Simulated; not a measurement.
**Al2F+ (triplet): correlated methods under varied settings**

What do other methods and options give for Al2F+ (triplet) at this geometry, and how long do they take?

Method: the settings change from run to run; program: unnamed code, Gaussian basis.

32 further runs of the same task are left out: 11 for a known fault of the program, 9 that didn't finish, 12 set aside as unsound or not needed.

**1. What is computed**

The geometry is a PBE0/def2-TZVP stationary point (not a proven minimum) of the parent state, kept for this charge and spin.

3 atoms, charge 1, spin multiplicity 3.

Atoms are counted from 1 here; the program's logs count them from 0.

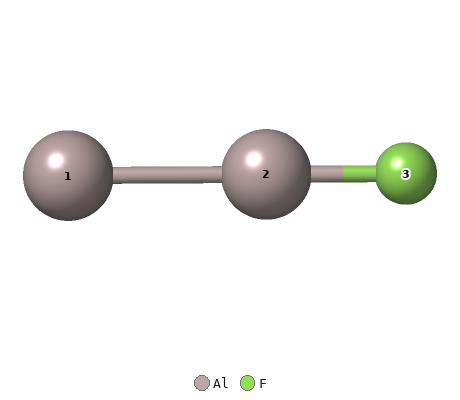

The structure; aluminium light grey, fluorine green; atoms are numbered from 1 in the order of the file.

**2. HF/6-31G**

File in.yaml:

```yaml
crystal:
  periodic: [false, false, false]
  atoms:
    - {symbol: Al, position_ang: [0.000000, 0.000000, 2.107800]}
    - {symbol: Al, position_ang: [0.000000, 0.000000, -0.230400]}
    - {symbol: F, position_ang: [0.000000, 0.000000, -1.877400]}
basis:
  gaussian: {orbitals: 6-31G}
total_charge: 1
magnetization: {spin_polarized: false, initial_magnetization: 2}
hamiltonian: {xc: hf}
accuracy: high
output: {orbitals: {seedname: orbitals}}
```

Launch:

```bash
$ dft run in.yaml --threads 1 --pin off --events-out ev --progress --plain --max-ram 2393MiB
```

The log of the run:

```text
Functional definition: HF
  name "HF"
  cite "Fock, Z. Phys. 61, 126 (1930) doi:10.1007/BF01340294"
  parent pbe
  exchange = exact_x
  correlation = 0
683 factors; integrals over basis functions are off by at most 3.7e-9 eV
mean field evaluation 1: about -15853.0511 eV, gradient 6.4e1 eV
mean field evaluation 2: about -15853.2007 eV, gradient 6.4e1 eV
mean field evaluation 4: about -15861.1694 eV, gradient 2.2e1 eV
mean field evaluation 8: about -15862.8112 eV, gradient 8.4e-1 eV
mean field evaluation 16: about -15862.8419 eV, gradient 3.8e-5 eV
mean field evaluation 32: about -15857.0917 eV, gradient 2.3e0 eV
mean field evaluation 64: about -15855.1924 eV, gradient 8.3e0 eV
mean field evaluation 96: about -15854.4211 eV, gradient 1.6e0 eV
mean field -15862.84190975 eV, -582.9486879629 hartree, gradient 1.9e-8 eV, S^2 2.000000; 0 other end points of the search recorded, 0 dependent functions left out
reference -15862.84190975 eV, -582.9486879629 hartree; 18, 16 occupied and 17, 19 virtual orbitals, 683 factors
Total energy: -15862.84190975 eV, -582.9486879629 hartree
```

Run time: 2.4 s. Hardware: 1 thread of Intel Xeon at 2.50GHz, shared host.

**3. CCSD(T) on UHF/cc-pVDZ**

File in.yaml:

```yaml
crystal:
  periodic: [false, false, false]
  atoms:
    - {symbol: Al, position_ang: [0.000000, 0.000000, 2.107800]}
    - {symbol: Al, position_ang: [0.000000, 0.000000, -0.230400]}
    - {symbol: F, position_ang: [0.000000, 0.000000, -1.877400]}
basis:
  gaussian: {orbitals: cc-pVDZ, fitting: {mean_field: def2-universal-jkfit}}
total_charge: 1
magnetization: {spin_polarized: true, initial_magnetization: 2}
correlation: {method: ccsd_t, electrons: valence}
output: {forces: true}
```

Launched as before.

The log of the run:

```text
Functional definition: HF
  name "HF"
  cite "Fock, Z. Phys. 61, 126 (1930) doi:10.1007/BF01340294"
  parent pbe
  exchange = exact_x
  correlation = 0
333 factors; integrals over basis functions are off by at most 1.9e-1 eV
mean field evaluation 1: about -15855.4059 eV, gradient 4.6e1 eV
mean field evaluation 2: about -15859.1110 eV, gradient 4.2e1 eV
mean field evaluation 4: about -15865.0647 eV, gradient 1.3e0 eV
mean field evaluation 8: about -15865.1367 eV, gradient 8.1e-3 eV
mean field evaluation 16: about -15865.1343 eV, gradient 1.7e-1 eV
mean field evaluation 32: about -15857.2441 eV, gradient 9.4e-1 eV
mean field evaluation 64: about -15862.6723 eV, gradient 4.9e-3 eV
mean field evaluation 96: about -15859.2462 eV, gradient 9.5e-3 eV
mean field evaluation 128: about -15857.4876 eV, gradient 1.9e1 eV
mean field evaluation 160: about -15860.0375 eV, gradient 8.3e0 eV
mean field evaluation 192: about -15857.2651 eV, gradient 5.0e-4 eV
mean field evaluation 224: about -15857.7714 eV, gradient 3.1e0 eV
mean field evaluation 256: about -15857.1970 eV, gradient 8.0e-4 eV
mean field evaluation 288: about -15857.1546 eV, gradient 4.6e-3 eV
mean field evaluation 320: about -15856.9970 eV, gradient 2.3e0 eV
mean field -15865.13671480 eV, -583.0330204930 hartree, gradient 2.6e-6 eV, S^2 2.013500; 3 other end points of the search recorded, 0 dependent functions left out
determinant -15865.13671480 eV, -583.0330204930 hartree, with singles and doubles -15872.40350679 eV, -583.3000701729 hartree
determinant -15862.67230394 eV, -582.9424550644 hartree, with singles and doubles -15870.13351374 eV, -583.2166494670 hartree
determinant -15862.18199095 eV, -582.9244363945 hartree, with singles and doubles -15869.52315473 eV, -583.1942191873 hartree
11 core orbitals not correlated: weight in the atoms' cores, before any rotation towards them, 1.000 or more for the frozen orbitals, at most 0.000 for the correlated occupied ones
reference -15865.13671480 eV, -583.0330204930 hartree; 7, 5 occupied and 32, 34 virtual orbitals, 333 factors
second order -6.83135937 eV of doubles, -0.00000000 eV of singles
cycle   1  -7.26857260 eV  change   -1.8e-3 eV  update   2.1e-3
cycle   2  -7.26840639 eV  change    1.7e-4 eV  update   1.5e-3
cycle   3  -7.26883111 eV  change   -4.2e-4 eV  update   9.5e-4
cycle   4  -7.26915982 eV  change   -3.3e-4 eV  update   2.2e-4
cycle   5  -7.26942598 eV  change   -2.7e-4 eV  update   9.0e-5
cycle   6  -7.26952305 eV  change   -9.7e-5 eV  update   2.9e-5
cycle   7  -7.26953681 eV  change   -1.4e-5 eV  update   1.2e-5
cycle   8  -7.26953411 eV  change    2.7e-6 eV  update   5.5e-6
cycle   9  -7.26952832 eV  change    5.8e-6 eV  update   2.4e-6
cycle  10  -7.26952714 eV  change    1.2e-6 eV  update   1.1e-6
perturbative correction -0.16363237 eV, -0.0060133787 hartree
the calculation of the forces begins
Total energy: -15872.56987431 eV, -583.3061840667 hartree
Atom 0 at     0.000000     0.000000     2.107800 Å, force     0.000000     0.000000     1.891113 eV/Å
Atom 1 at     0.000000     0.000000    -0.230400 Å, force    -0.000000    -0.000000    -1.117873 eV/Å
Atom 2 at     0.000000     0.000000    -1.877400 Å, force    -0.000000    -0.000000    -0.773240 eV/Å
Dipole moment:    -0.000000     0.000000     1.162938 e Å
```

Wall time 23 s (1 thread of Intel Xeon at 2.50GHz, shared host).

From the report: ⟨S²⟩ of the determinant 2.013 (pure triplet: 2.00); correlation -7.4332 eV; T1 0.023; largest double amplitude 0.08.

**4. CISD/def2-SVP**

File in.yaml:

```yaml
crystal:
  periodic: [false, false, false]
  atoms:
    - {symbol: Al, position_ang: [0.000000, 0.000000, 2.107800]}
    - {symbol: Al, position_ang: [0.000000, 0.000000, -0.230400]}
    - {symbol: F, position_ang: [0.000000, 0.000000, -1.877400]}
basis:
  gaussian: {orbitals: def2-SVP}
total_charge: 1
magnetization: {spin_polarized: false, initial_magnetization: 2}
correlation: {active_space: {ras: {orbitals: [5, 2, 32], electrons: 12, max_holes: 2, max_particles: 2}, fixed_orbitals: true}}
output: {forces: true}
```

Launched as before.

The log of the run:

```text
Functional definition: HF
  name "HF"
  cite "Fock, Z. Phys. 61, 126 (1930) doi:10.1007/BF01340294"
  parent pbe
  exchange = exact_x
  correlation = 0
444 factors; integrals over basis functions are off by at most 7.9e-4 eV
mean field evaluation 1: about -15848.6804 eV, gradient 6.4e1 eV
mean field evaluation 2: about -15848.7197 eV, gradient 6.3e1 eV
mean field evaluation 4: about -15857.8642 eV, gradient 9.1e0 eV
mean field evaluation 8: about -15858.3659 eV, gradient 8.6e-1 eV
mean field evaluation 16: about -15858.4063 eV, gradient 1.2e-5 eV
mean field evaluation 32: about -15851.1368 eV, gradient 1.8e1 eV
mean field evaluation 64: about -15851.5204 eV, gradient 8.9e0 eV
mean field -15858.40634686 eV, -582.7856840330 hartree, gradient 2.5e-6 eV, S^2 2.000000; 2 other end points of the search recorded, 0 dependent functions left out
reference -15858.40634686 eV, -582.7856840330 hartree; 18, 16 occupied and 32, 34 virtual orbitals, 444 factors
state -15865.15623402 eV, -583.0337378110 hartree
the calculation of the forces begins
Total energy: -15865.15623402 eV, -583.0337378110 hartree
Atom 0 at     0.000000     0.000000     2.107800 Å, force    -0.000000    -0.000000     1.439407 eV/Å
Atom 1 at     0.000000     0.000000    -0.230400 Å, force     0.000000     0.000000    -2.092264 eV/Å
Atom 2 at     0.000000     0.000000    -1.877400 Å, force    -0.000000    -0.000000     0.652857 eV/Å
Dipole moment:    -0.000000    -0.000000     1.104495 e Å
```

Run time: 20 s. Hardware: 1 thread of Intel Xeon at 2.50GHz, shared host.

From the report: 58,542 determinants.

**5. CCSD/cc-pVDZ**

File in.yaml:

```yaml
crystal:
  periodic: [false, false, false]
  atoms:
    - {symbol: Al, position_ang: [0.000000, 0.000000, 2.107800]}
    - {symbol: Al, position_ang: [0.000000, 0.000000, -0.230400]}
    - {symbol: F, position_ang: [0.000000, 0.000000, -1.877400]}
basis:
  gaussian: {orbitals: cc-pVDZ}
total_charge: 1
magnetization: {spin_polarized: false, initial_magnetization: 2}
hamiltonian: {xc: {name: r2SCAN}}
correlation: {method: ccsd, electrons: outside_noble_gas, diis_vectors: 4}
```

Launched as before.

The log of the run:

```text
Functional definition: r2SCAN
  name "r2SCAN"
  cite "Furness, Kaplan, Ning, Perdew & Sun, J. Phys. Chem. Lett. 11, 8208 (2020) doi:10.1021/acs.jpclett.0c02405"
  cite "Furness, Kaplan, Ning, Perdew & Sun, J. Phys. Chem. Lett. 11, 9248 (2020) doi:10.1021/acs.jpclett.0c03077"
  parent r2scan
  parameter k0 = 0.174
  parameter k1 = 0.065
  parameter a1 = 4.9479
  exchange = r2scan_x(k0 = k0, k1 = k1, a1 = a1)
  correlation = r2scan_c
491 factors; integrals over basis functions are off by at most 9.2e-4 eV
mean field evaluation 1: about -15883.6443 eV, gradient 8.8e1 eV
mean field evaluation 2: about -15883.6343 eV, gradient 8.8e1 eV
mean field evaluation 4: about -15878.7342 eV, gradient 6.8e1 eV
mean field evaluation 8: about -15899.8556 eV, gradient 2.4e0 eV
mean field evaluation 16: about -15899.9065 eV, gradient 6.6e-1 eV
mean field evaluation 32: about -15899.9135 eV, gradient 2.3e-5 eV
mean field evaluation 64: about -15782.0672 eV, gradient 8.0e1 eV
mean field -15899.91355010 eV, -584.3110456177 hartree, gradient 1.8e-6 eV, S^2 2.000000; 2 other end points of the search recorded, 0 dependent functions left out
mean field evaluation 96: about -15856.1908 eV, gradient 1.6e1 eV
mean field evaluation 128: about -15857.1474 eV, gradient 1.1e0 eV
11 core orbitals not correlated: weight in the atoms' cores, before any rotation towards them, 1.000 or more for the frozen orbitals, at most 0.000 for the correlated occupied ones
reference -15864.62521279 eV, -583.0142231409 hartree; 7, 5 occupied and 32, 34 virtual orbitals, 491 factors
second order -7.31345586 eV of doubles, -0.32109652 eV of singles
cycle   1  -7.29535654 eV  change    3.3e-1 eV  update   1.1e-1
cycle   2  -7.58572444 eV  change   -2.9e-1 eV  update   5.7e-2
cycle   3  -7.66926153 eV  change   -8.4e-2 eV  update   1.4e-2
cycle   4  -7.67276703 eV  change   -3.5e-3 eV  update   5.0e-3
cycle   5  -7.67263269 eV  change    1.3e-4 eV  update   2.5e-3
cycle   6  -7.67356115 eV  change   -9.3e-4 eV  update   1.1e-3
cycle   7  -7.67295115 eV  change    6.1e-4 eV  update   5.4e-4
cycle   8  -7.67312292 eV  change   -1.7e-4 eV  update   2.7e-4
cycle   9  -7.67314776 eV  change   -2.5e-5 eV  update   1.1e-4
cycle  10  -7.67325983 eV  change   -1.1e-4 eV  update   5.3e-5
cycle  11  -7.67327220 eV  change   -1.2e-5 eV  update   2.7e-5
cycle  12  -7.67328848 eV  change   -1.6e-5 eV  update   1.2e-5
cycle  13  -7.67328826 eV  change    2.2e-7 eV  update   6.3e-6
Total energy: -15872.29850105 eV, -583.2962112833 hartree
```

It took 23 s on 1 thread of Intel Xeon at 2.50GHz, shared host.

From the report: correlation -7.6733 eV; T1 0.019; largest double amplitude 0.08. The orbitals are Kohn-Sham ones, so correlation energy and T1 don't compare with those on Hartree-Fock orbitals.

**6. CCSD(T) on ROHF/def2-SVP**

Changes to in.yaml since step 5:

```diff
@@ -7,6 +7,5 @@
 basis:
-  gaussian: {orbitals: cc-pVDZ}
+  gaussian: {orbitals: def2-SVP}
 total_charge: 1
 magnetization: {spin_polarized: false, initial_magnetization: 2}
-hamiltonian: {xc: {name: r2SCAN}}
-correlation: {method: ccsd, electrons: outside_noble_gas, diis_vectors: 4}
+correlation: {method: ccsd_t, electrons: all}
```

Same command.

The log of the run:

```text
Functional definition: HF
  name "HF"
  cite "Fock, Z. Phys. 61, 126 (1930) doi:10.1007/BF01340294"
  parent pbe
  exchange = exact_x
  correlation = 0
444 factors; integrals over basis functions are off by at most 7.9e-4 eV
mean field evaluation 1: about -15848.6804 eV, gradient 6.4e1 eV
mean field evaluation 2: about -15848.7197 eV, gradient 6.3e1 eV
mean field evaluation 4: about -15857.8642 eV, gradient 9.1e0 eV
mean field evaluation 8: about -15858.3659 eV, gradient 8.6e-1 eV
mean field evaluation 16: about -15858.4063 eV, gradient 1.2e-5 eV
mean field evaluation 32: about -15858.4049 eV, gradient 3.6e-1 eV
mean field evaluation 64: about -15852.0014 eV, gradient 1.0e0 eV
mean field evaluation 96: about -15858.4063 eV, gradient 1.5e-2 eV
mean field evaluation 128: about -15852.0242 eV, gradient 6.7e-4 eV
mean field evaluation 160: about -15849.4060 eV, gradient 1.8e1 eV
mean field evaluation 192: about -15852.1257 eV, gradient 1.8e-4 eV
mean field evaluation 224: about -15851.8285 eV, gradient 7.7e0 eV
mean field evaluation 256: about -15850.2735 eV, gradient 1.1e0 eV
mean field evaluation 288: about -15850.0356 eV, gradient 1.6e1 eV
mean field evaluation 320: about -15849.9400 eV, gradient 2.8e-1 eV
mean field evaluation 352: about -15850.1615 eV, gradient 8.4e-1 eV
mean field evaluation 384: about -15848.5638 eV, gradient 4.8e0 eV
mean field evaluation 416: about -15848.4872 eV, gradient 4.4e-2 eV
mean field -15858.40634686 eV, -582.7856840330 hartree, gradient 2.5e-6 eV, S^2 2.000000; 4 other end points of the search recorded, 0 dependent functions left out
mean field evaluation 448: about -15849.3807 eV, gradient 1.5e1 eV
mean field evaluation 480: about -15851.6459 eV, gradient 7.3e0 eV
determinant -15858.40634686 eV, -582.7856840330 hartree, with singles and doubles -15866.18357603 eV, -583.0714919338 hartree
determinant -15855.89119564 eV, -582.6932539308 hartree, with singles and doubles -15863.90866740 eV, -582.9878905835 hartree
determinant -15855.57832699 eV, -582.6817562198 hartree, with singles and doubles -15863.46807405 eV, -582.9716990766 hartree
reference -15858.40634686 eV, -582.7856840330 hartree; 18, 16 occupied and 32, 34 virtual orbitals, 444 factors
second order -7.32770325 eV of doubles, -0.02974050 eV of singles
cycle   1  -7.77942302 eV  change   -2.2e-3 eV  update   2.1e-3
cycle   2  -7.77885593 eV  change    5.7e-4 eV  update   1.4e-3
cycle   3  -7.77901833 eV  change   -1.6e-4 eV  update   9.3e-4
cycle   4  -7.77946184 eV  change   -4.4e-4 eV  update   2.7e-4
cycle   5  -7.77978457 eV  change   -3.2e-4 eV  update   1.2e-4
cycle   6  -7.77990523 eV  change   -1.2e-4 eV  update   3.5e-5
cycle   7  -7.77992096 eV  change   -1.6e-5 eV  update   1.3e-5
perturbative correction -0.16887201 eV, -0.0062059319 hartree
Total energy: -15866.35513982 eV, -583.0777967866 hartree
```

It took 31 s on 1 thread of Intel Xeon at 2.50GHz, shared host.

From the report: correlation -7.9488 eV; T1 0.017; largest double amplitude 0.08.

**7. The runs in one table**

Where basis and cores are those of an earlier UCCSDT(Q)/cc-pVDZ run (-15872.6143 eV), and the state is the same kind, the miss against it is given.

```tsv
level	correlated	functions	energy (eV)	from UCCSDT(Q) (meV)	time
HF/6-31G		35	-15862.8419		2.4 s
CCSD(T) on UHF/cc-pVDZ	valence	50	-15872.5699	44.5	23 s
CISD/def2-SVP	outside noble gas	50	-15865.1562		20 s
CCSD/cc-pVDZ (on r2SCAN orbitals)	outside noble gas	50	-15872.2985	315.8	23 s
CCSD(T) on ROHF/def2-SVP	all	50	-15866.3551		31 s
```

**8. Summary of results**

| quantity | value |
| --- | --- |
| runs | 5 |
| quickest | HF/6-31G, 2.4 s |
| slowest | CCSD(T) on ROHF/def2-SVP, 31 s |

In words: Total energies in different bases, with other cores or another treatment of relativity can't be set against each other. CCSD(T) on ROHF/def2-SVP took 13 times as long as HF/6-31G; the jobs differ in more than the method. Among the correlated runs with a miss given, it spans +44 to +316 meV. Cores frozen from Kohn-Sham orbitals shift the total energy.
